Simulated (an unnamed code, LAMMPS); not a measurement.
# Glassy 40SiO2-28Al2O3-16Li2O-16SrO (mol %) (85 atoms): support functions against a reference

Wanted: errors and times of a linear-scaling basis for glassy 40SiO2-28Al2O3-16Li2O-16SrO (mol %) (85 atoms). A setting counts as converged where the r.m.s. difference of forces stays under 1 % of the r.m.s. force.

Calculated with the unnamed code; Kohn-Sham DFT, PBE, PAW (set soft_2), plane waves.

## (1) The structure

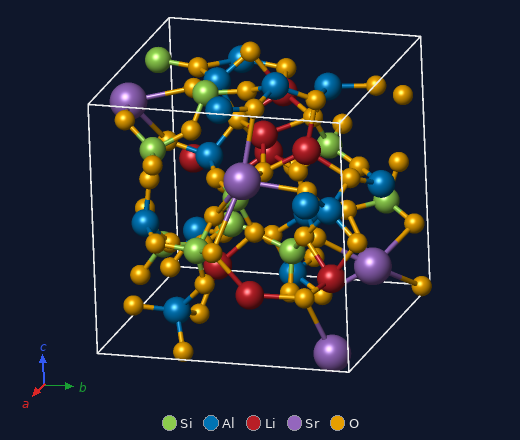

The cell as given, slightly off an axis (silicon green, aluminium blue, lithium red, strontium purple, oxygen orange). Bonds to atoms that aren't drawn are left out. Some periodic images of atoms are drawn too.

The cell holds 85 atoms: 10 Si, 14 Al, 8 Li, 4 Sr and 49 O. Its edges and angles: a = 10.152 Å, b = 10.152 Å, c = 10.152 Å, α = 90.0°, β = 90.0°, γ = 90.0°. 85 atoms (10 Si, 14 Al, 8 Li, 4 Sr, 49 O) placed at random at 2.93 g/cm³, melted at 4000 K for 10 ps at fixed volume with the Morse and Coulomb pair potential with partial charges (Pedone, Malavasi, Menziani, Cormack and Segre, J. Phys. Chem. B 110, 11780 (2006)). Quenched from 4000 K to 300 K at 6 K/ps and fixed volume, held 5 ps, then minimised at fixed cell.

What the set-up can't give: The quench rate of 6 K/ps far exceeds what a furnace or splat quench reaches, so expect more defects and frozen-in strain than in a real sample. The network of bonds at the start is that of the classical potential that made the cell, and needn't be the one that DFT or experiment would give. Only the Γ point is sampled, in a cell whose shortest periodic width is 10 Å.

## (2) The classical run that made the cell

A classical potential supplies the starting structure, since it reaches far longer times than DFT.

This step: classical MD, Morse and Coulomb pair potential with partial charges (Pedone, Malavasi, Menziani, Cormack and Segre, J. Phys. Chem. B 110, 11780 (2006)) (LAMMPS 22 Jul 2025 - Update 4).

File in.lmp:

```
# melt-quench of Si10Al14Li8Sr4O49
units metal
atom_style charge
boundary p p p
region box block 0 10.1517 0 10.1517 0 10.1517
create_box 5 box
mass 1 28.0850   # Si
mass 2 26.9815   # Al
mass 3 6.9400   # Li
mass 4 87.6200   # Sr
mass 5 15.9990   # O
create_atoms 1 random 10 433863 NULL overlap 1.5 maxtry 2000
create_atoms 2 random 14 433870 NULL overlap 1.5 maxtry 2000
create_atoms 3 random 8 433877 NULL overlap 1.5 maxtry 2000
create_atoms 4 random 4 433884 NULL overlap 1.5 maxtry 2000
create_atoms 5 random 49 433891 NULL overlap 1.5 maxtry 2000
pair_style hybrid/overlay pedone 5.5 coul/long 8.0
pair_coeff * * coul/long
pair_coeff 1 5 pedone 0.340554 2.006700 2.100000 1   # Si-O
pair_coeff 2 5 pedone 0.361581 1.900442 2.164818 0.9   # Al-O
pair_coeff 3 5 pedone 0.001114 3.429506 2.681360 1   # Li-O
pair_coeff 4 5 pedone 0.019623 1.886000 3.328330 3   # Sr-O
pair_coeff 5 5 pedone 0.042395 1.379316 3.618701 22   # O-O
set type 1 charge 2.4
set type 2 charge 1.8
set type 3 charge 0.6
set type 4 charge 1.2
set type 5 charge -1.2
kspace_style pppm 1.0e-4
neigh_modify delay 0 every 1 check yes
thermo_style custom step time temp pe press density
thermo_modify norm yes
timestep 0.002
thermo 100
# [... 18 lines left out ...]
thermo 1250
fix md all nvt temp 300 300 0.2
run 2500 post no
unfix md
thermo 100
min_style cg
minimize 0 1e-3 2000 20000
write_dump all custom glass.dump id type xs ys zs modify sort id
```

Launch:

```bash
lmp -in in.lmp -log none -nocite
```

Numbers of over 12 decimals in the logs are rounded to 6 here.

Log:

```text
LAMMPS (22 Jul 2025 - Update 4)
Created orthogonal box = (0 0 0) to (10.1517 10.1517 10.1517)
Created 10 atoms
Created 14 atoms
Created 8 atoms
Created 4 atoms
Created 49 atoms
PPPM initialization ...
  G vector (1/distance) = 0.37204478
  grid = 10 10 10
  estimated relative force accuracy = 8.6728195e-05
   Step          Time           Temp          PotEng         Press         Density
         0   0              0             -3.8035696      621667.06      2.9340132
        99   0.198          0             -12.95041      -2649.6135      2.9340132
Minimization stats:
  Stopping criterion = energy tolerance
  Energy initial, next-to-last, final =
      -3.8035695792554   -12.949484959975  -12.9504100481255
  Force two-norm initial, final = 258.4999 1.5844824
  Iterations, force evaluations = 99 129
   Step          Time           Temp          PotEng         Press         Density
         0   0              4000          -12.95041       41691.51       2.9340132
       500   1              1914.7494     -12.74045      -14984.913      2.9340132
      1000   2              1731.9708     -12.768488     -33061.576      2.9340132
[... 3 lines left out ...]
      2499   4.998          3908.3826     -12.489827      72495.294      2.9340132
      3332   6.664          3625.7392     -12.50968       62306.687      2.9340132
      4165   8.33           4344.6752     -12.386004      47579.787      2.9340132
      4998   9.996          4234.1659     -12.461467      61490.473      2.9340132
      5831   11.662         4776.9913     -12.368349      79246.593      2.9340132
[... 1 line left out ...]
   Step          Time           Temp          PotEng         Press         Density
[... 12 lines left out ...]
   Step          Time           Temp          PotEng         Press         Density
[... 2 lines left out ...]
    316250   632.5          355.4494      -13.058322     -14955.134      2.9340132
    316833   633.666        333.64926     -13.055865     -11460.539      2.9340132
   Step          Time           Temp          PotEng         Press         Density
    316833   633.666        333.64926     -13.055865     -11460.539      2.9340132
    316845   633.69         333.64926     -13.095472     -20108.654      2.9340132
Minimization stats:
  Stopping criterion = linesearch alpha is zero
  Energy initial, next-to-last, final =
     -13.0558654731722  -13.0954724522181  -13.0954724522181
  Force two-norm initial, final = 11.697141 0.77063655
  Iterations, force evaluations = 12 59
```

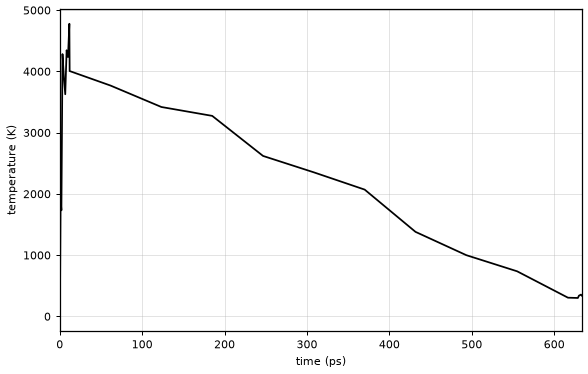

Temperature against time.

## (3) Plane-wave single point

This run is the reference for what follows, at a cutoff of 420 eV.

File input.yaml:

```yaml
crystal:
  lattice:
    - [10.1517, 0.0, 0.0]
    - [0.0, 10.1517, 0.0]
    - [0.0, 0.0, 10.1517]
  atoms:
    - { symbol: Si, position: [0.60666, 0.44243, 0.51993] }
    - { symbol: Si, position: [0.16308, 0.00506, 0.88702] }
    - { symbol: Si, position: [0.7958, 0.18236, 0.75896] }
    - { symbol: Si, position: [0.51736, 0.11611, 0.27874] }
    - { symbol: Si, position: [0.5731, 0.64883, 0.31082] }
    - { symbol: Si, position: [0.59902, 0.33502, 0.93028] }
    - { symbol: Si, position: [0.89203, 0.3748, 0.40271] }
    - { symbol: Si, position: [0.05213, 0.85673, 0.34896] }
    - { symbol: Si, position: [0.26827, 0.30692, 0.28812] }
    - { symbol: Si, position: [0.24946, 0.70307, 0.62635] }
    - { symbol: Al, position: [0.99414, 0.85092, 0.65499] }
    - { symbol: Al, position: [0.9398, 0.50138, 0.99375] }
    - { symbol: Al, position: [0.76647, 0.1325, 0.45214] }
    - { symbol: Al, position: [0.05951, 0.09879, 0.1729] }
    - { symbol: Al, position: [0.37004, 0.74805, 0.9086] }
    - { symbol: Al, position: [0.31094, 0.28664, 0.87491] }
    - { symbol: Al, position: [0.21876, 0.52896, 0.09004] }
    - { symbol: Al, position: [0.41928, 0.96212, 0.55096] }
    - { symbol: Al, position: [0.35441, 0.25909, 0.58821] }
    - { symbol: Al, position: [0.82482, 0.26448, 0.13085] }
    - { symbol: Al, position: [0.70717, 0.84701, 0.53416] }
    - { symbol: Al, position: [0.27795, 0.61571, 0.35785] }
    - { symbol: Al, position: [0.63251, 0.62543, 0.99315] }
    - { symbol: Al, position: [0.04314, 0.29749, 0.87076] }
    - { symbol: Li, position: [0.75087, 0.86062, 0.27832] }
    - { symbol: Li, position: [0.57561, 0.72161, 0.72098] }
    - { symbol: Li, position: [0.99021, 0.61334, 0.27657] }
    - { symbol: Li, position: [0.15855, 0.43024, 0.54744] }
    - { symbol: Li, position: [0.59724, 0.35794, 0.24039] }
    - { symbol: Li, position: [0.07052, 0.10021, 0.46713] }
    - { symbol: Li, position: [0.21097, 0.51527, 0.81401] }
    - { symbol: Li, position: [0.434, 0.5045, 0.71828] }
    - { symbol: Sr, position: [0.86363, 0.55723, 0.68588] }
    - { symbol: Sr, position: [0.86196, 0.89047, 0.01888] }
    - { symbol: Sr, position: [0.5371, 0.00607, 0.85142] }
    - { symbol: Sr, position: [0.32674, 0.88534, 0.18193] }
    - { symbol: O, position: [0.30351, 0.83755, 0.57098] }
    - { symbol: O, position: [0.56118, 0.88711, 0.61811] }
    - { symbol: O, position: [0.5669, 0.49947, 0.37191] }
    - { symbol: O, position: [0.06573, 0.94295, 0.78296] }
    - { symbol: O, position: [0.64645, 0.18793, 0.33568] }
    - { symbol: O, position: [0.15394, 0.23739, 0.20788] }
    - { symbol: O, position: [0.73942, 0.14573, 0.62005] }
    - { symbol: O, position: [0.62249, 0.65051, 0.16198] }
    - { symbol: O, position: [0.47098, 0.24612, 0.90027] }
    - { symbol: O, position: [0.54316, 0.75511, 0.91508] }
    - { symbol: O, position: [0.09918, 0.00042, 0.03173] }
    - { symbol: O, position: [0.70734, 0.30869, 0.81682] }
    - { symbol: O, position: [0.02445, 0.90246, 0.49664] }
    - { symbol: O, position: [0.93794, 0.32177, 0.00917] }
    - { symbol: O, position: [0.26836, 0.46904, 0.25599] }
    - { symbol: O, position: [0.28152, 0.58559, 0.52481] }
    - { symbol: O, position: [0.12115, 0.98774, 0.28979] }
    - { symbol: O, position: [0.37054, 0.10046, 0.64171] }
    - { symbol: O, position: [0.80172, 0.5951, 0.95794] }
    - { symbol: O, position: [0.25154, 0.40329, 0.9809] }
    - { symbol: O, position: [0.82881, 0.80208, 0.65015] }
    - { symbol: O, position: [0.93347, 0.8114, 0.25928] }
    - { symbol: O, position: [0.84617, 0.38626, 0.25344] }
    - { symbol: O, position: [0.28892, 0.35666, 0.71883] }
    - { symbol: O, position: [0.50393, 0.33358, 0.5561] }
    - { symbol: O, position: [0.32604, 0.66846, 0.7644] }
    - { symbol: O, position: [0.77494, 0.06849, 0.86337] }
    - { symbol: O, position: [0.75522, 0.97045, 0.43134] }
    - { symbol: O, position: [0.55235, 0.48457, 0.93428] }
    - { symbol: O, position: [0.42341, 0.69633, 0.31573] }
    - { symbol: O, position: [0.29878, 0.91588, 0.9] }
    - { symbol: O, position: [0.09633, 0.70722, 0.66019] }
    - { symbol: O, position: [0.05332, 0.56106, 0.09937] }
    - { symbol: O, position: [0.25377, 0.28483, 0.4455] }
    - { symbol: O, position: [0.00208, 0.47404, 0.44] }
    - { symbol: O, position: [0.15497, 0.73234, 0.33684] }
    - { symbol: O, position: [0.40948, 0.23929, 0.24958] }
    - { symbol: O, position: [0.53214, 0.0256, 0.15399] }
    - { symbol: O, position: [0.30181, 0.67055, 0.04159] }
    - { symbol: O, position: [0.18097, 0.16884, 0.87643] }
    - { symbol: O, position: [0.5996, 0.55368, 0.62998] }
    - { symbol: O, position: [0.66466, 0.72965, 0.40767] }
    - { symbol: O, position: [0.91808, 0.22091, 0.4293] }
    - { symbol: O, position: [0.02942, 0.46923, 0.84251] }
    - { symbol: O, position: [0.66891, 0.30145, 0.06686] }
    - { symbol: O, position: [0.44854, 0.02621, 0.39253] }
    - { symbol: O, position: [0.94483, 0.22947, 0.75315] }
    - { symbol: O, position: [0.76203, 0.40629, 0.49909] }
    - { symbol: O, position: [0.8924, 0.11487, 0.1638] }
kpoints:
  mp_grid: { grid: [1, 1, 1] }
hamiltonian:
  xc: pbe
scf:
  occupations: { method: fixed }
output:
  forces: true
  stress: true
  populations: true
  dos:
    method: { smearing: { sigma: 0.1 } }
    de: 0.1
    projected: { site_lists: { Al: [Al], Li: [Li], O: [O], Si: [Si], Sr: [Sr] } }
  eigenvalues: true
  write_density: true
  write_potential: true
  volumetric_format: npy
  elf: true
```

Launch:

```bash
dft run input.yaml --threads 4 --pin off --max-ram 8192MiB --backend cpu --events-out ev --progress --plain --runs-dir out
```

Log:

```text
Engine: dft, aarch64-unknown-linux-gnu
Pseudopotentials: kind: paw
Pseudopotential: Si, paw, valence charge 4, recommended cutoff 420 eV (normal), Si.paw
Pseudopotential: Al, paw, valence charge 3, recommended cutoff 420 eV (normal), Al.paw
Pseudopotential: Li, paw, valence charge 3, recommended cutoff 420 eV (normal), Li.paw
Pseudopotential: Sr, paw, valence charge 10, recommended cutoff 420 eV (normal), Sr.paw
Pseudopotential: O, paw, valence charge 6, recommended cutoff 420 eV (normal), O.paw
[... 5 lines on functional and potentials left out ...]
Crystal: 85 atoms, lattice volume = 1046.204 Å³
Basis set: ecut = 420 eV, 20341 PW (Γ), exchange–correlation on 144×144×144 points (8 copies of the dense FFT grid, shifted against one another)
Bands: 305, of which v1, the nominal top of the filled ones, is band 220 counted from 1 (219 counted from 0)
Symmetry: 1 space group operations
Space group: P1 (ITA 1), of the structure as read, at distance tolerance 1.0e-4 Å
k-points: 1
[... 11 lines on functional and potentials left out ...]
Initial density: superposition of atomic densities (neutral atoms: chi_scale 0, normalization atom), corrected by the library's trained network
Initial wavefunctions: pseudopotential atomic-orbital guess
Functional: x = pbe(κ = 0.804, μ = 0.219515), c = pbe(β = 0.066725)
SCF iter   1: F=—  HF=-57611.676241 eV  |F-HF|=—  |Δ(HF+E_count)|=         —  Δρ=1.98e-3  dr2=6.41e-2  ethr=1.77e-3  ⟨swp⟩=5.0  Hψ=1162  notcnv=0  defer=83
preconditioner: auto → Resta (q_TF=auto, 2.362 Å⁻¹)  ε∞=3.2  [insulator: Δε(μ)=3.519 eV  Ē_g=15.621 eV  n_scr=250 (ndim 8)  ℏωp=23.4 eV  f_vac=0.063  ε∞_Penn≈3.2]
SCF iter   2: F=—  HF=-57611.680715 eV  |F-HF|=—  |Δ(HF+E_count)|=   4.47e-3  Δρ=1.07e-3  dr2=1.68e-2  ethr=1.46e-5  ⟨swp⟩=3.0  Hψ=494  notcnv=0  defer=83
SCF iter   3: F=—  HF=-57611.681902 eV  |F-HF|=—  |Δ(HF+E_count)|=   1.19e-3  Δρ=5.23e-4  dr2=4.42e-3  ethr=3.83e-6  ⟨swp⟩=3.0  Hψ=374  notcnv=0  defer=83
SCF iter   4: F=—  HF=-57611.681592 eV  |F-HF|=—  |Δ(HF+E_count)|=   3.10e-4  Δρ=1.57e-4  dr2=2.97e-4  ethr=1.00e-6  ⟨swp⟩=3.0  Hψ=369  notcnv=0  defer=83
SCF iter   5: F=—  HF=-57611.681680 eV  |F-HF|=—  |Δ(HF+E_count)|=   8.82e-5  Δρ=9.11e-5  dr2=7.63e-5  ethr=6.74e-8  ⟨swp⟩=2.0  Hψ=427  notcnv=0  defer=83
SCF iter   6: F=—  HF=-57611.683264 eV  |F-HF|=—  |Δ(HF+E_count)|=   1.58e-3  Δρ=3.68e-5  dr2=1.26e-5  ethr=1.73e-8  ⟨swp⟩=2.0  Hψ=512  notcnv=0  defer=82
SCF iter   7: F=—  HF=-57611.683265 eV  |F-HF|=—  |Δ(HF+E_count)|=   1.76e-6  Δρ=1.05e-5  dr2=1.24e-6  ethr=2.87e-9  ⟨swp⟩=2.0  Hψ=401  notcnv=0  defer=82
SCF iter   8: F=—  HF=-57611.683267 eV  |F-HF|=—  |Δ(HF+E_count)|=   1.36e-6  Δρ=8.81e-6  dr2=6.62e-7  ethr=2.81e-10  ⟨swp⟩=2.0  Hψ=432  notcnv=0  defer=83
SCF iter   9: F=-57611.683267 eV  HF=-57611.683267 eV  |F-HF|=2.43e-8  |Δ(HF+E_count)|=   4.04e-8  Δρ=1.63e-6  dr2=3.21e-8  ethr=2.27e-11  ⟨swp⟩=21.0  Hψ=3245  notcnv=0
SCF 1 converged in 9 iterations: F = -57611.683267 eV  dr2 = 3.21e-8
  greatest PAW one-centre occupation: 1.000 electrons in one spin orbital (limit 2), on the Li atom at site 30 (counted from 0), in its partial waves of l = 0
SCF converged after 9 iterations
Free energy (F): -57611.683267 eV
Harris-Foulkes:  -57611.683267 eV  (|F-HF|=2.43e-8)
Internal energy: -57611.683267 eV  (E = F + TS)
E sigma→0 (E₀):  -57611.683267 eV
Fermi energy:    4.493248 eV
--- Per-component energies (eV) ---
  E_band       = -2058.853131
  E_kinetic    = 10727.173903
  E_local      = -25932.348690  (includes V_loc(G=0)·N_el)
  E_nonlocal   = 3286.556276
  E_hartree    = 9164.552542
  E_xc         = -5566.736418
  E_vxc        = -6327.897182  (∫ρ·V_xc dr)
  E_paw        = -30409.354717  (= ΣΔE_a)
  E_vpaw       = -2141.559350  (= ΣTr[D̂ρ^β])
  E_aug_tail   = 0.124910  (compensation charges beyond the density's cutoff)
  E_ewald      = -18881.651072
  E_smearing   = -0.000000  (= −TS)
  E_closure    = -0.000000  (closes the sum)
  Σ components = -57611.683267   (vs F -57611.683267, Δ=0.00e0)
--- Forces (eV/Å), atoms counted from 1 ---
  atom   1  Si     0.35164625     1.00041347    -0.47561750
  atom   2  Si     0.39812074    -0.19567013     0.19134711
  atom   3  Si    -0.47223638     0.61752767     0.53976699
  atom   4  Si    -0.87102211    -0.21433573     1.27471793
  atom   5  Si     0.15948630    -0.67963082     1.02536300
  atom   6  Si     1.02390753    -0.16121237    -0.30368115
  atom   7  Si    -1.19281139    -0.72971343    -0.01395142
  atom   8  Si     0.00018885    -0.38357510     0.09670879
  atom   9  Si     0.73174838    -1.25512737     0.37213598
  atom  10  Si     0.21724457     1.35223262    -0.31075098
  atom  11  Al     0.59169211    -0.24979751    -0.27841467
  atom  12  Al     0.32388413    -1.02999219    -0.41434322
  atom  13  Al    -0.19885844     0.84816357     0.27918012
  atom  14  Al     0.34868179     0.37462462    -0.01860949
[...]
atom  84  O      0.33152174     0.00640836     0.72668833
  atom  85  O     -0.53405536    -1.72381745    -0.04677184
  max |Σ_I F_I| component: 1.04e-4 eV/Å
--- Stress (GPa, compression-positive) ---
        5.110083       1.958325      -0.708472
        1.958315       5.402441      -0.685162
       -0.708476      -0.685159       6.686073
  P = ⅓ Tr σ = 5.7329 GPa (57.329 kbar)
--- Band table (eV) ---
  k-point 0: bands = ["-39.8248", "-39.5083", "-39.4820", "-39.4473", [... 289 levels ...], "14.5349", "14.5874", "14.6670", "14.6987", "14.7172", "14.8033", "14.8456", "14.8839", "14.9472", "15.0445", "15.0592", "15.0769"]
--- Löwdin populations: 85 sites ---
  site symbol       q [e]
     0     Si      2.3163
     1     Si      2.2810
     2     Si      2.3250
[...]
84      O      6.9389
  spilling = 0.011162 (of n_electrons = 440.000000)
```

Elapsed: 17 s, on 4 threads of Arm Neoverse V1, shared host; peak memory 1.3 GiB.

Reading the cycles: dr2 is the Hartree energy of the density residual (eV), the measure of convergence; HF is the Harris–Foulkes estimate of the energy, which meets the free energy F at convergence.

The run gave:

| Property | Result |
| --- | --- |
| free energy | -57611.6833 eV |
| free energy per atom | -677.7845 eV/atom |
| SCF cycles | 9 |
| pressure | 5.733 GPa |
| r.m.s. force component | 0.7644 eV/Å |
| longest force | 3.136 eV/Å |
| Fermi energy | 4.493 eV |
| gap (highest filled to lowest empty level) | 3.449 eV |
| spilling of the projection | 0.01116 |

The r.m.s. force component of 0.76 eV/Å sets the scale for the differences below.

(Continued in part 2 of 3.)

[Logs are printed without paths, hosts, clocks, repeated set-up lines and the standing remarks that a program may print on its own settings, such as how far it seeks lower states.]

[Hosts, paths, dates, database ids (printed as entryN), source tags and the programs' standing remarks are cut or masked in the printed files.]
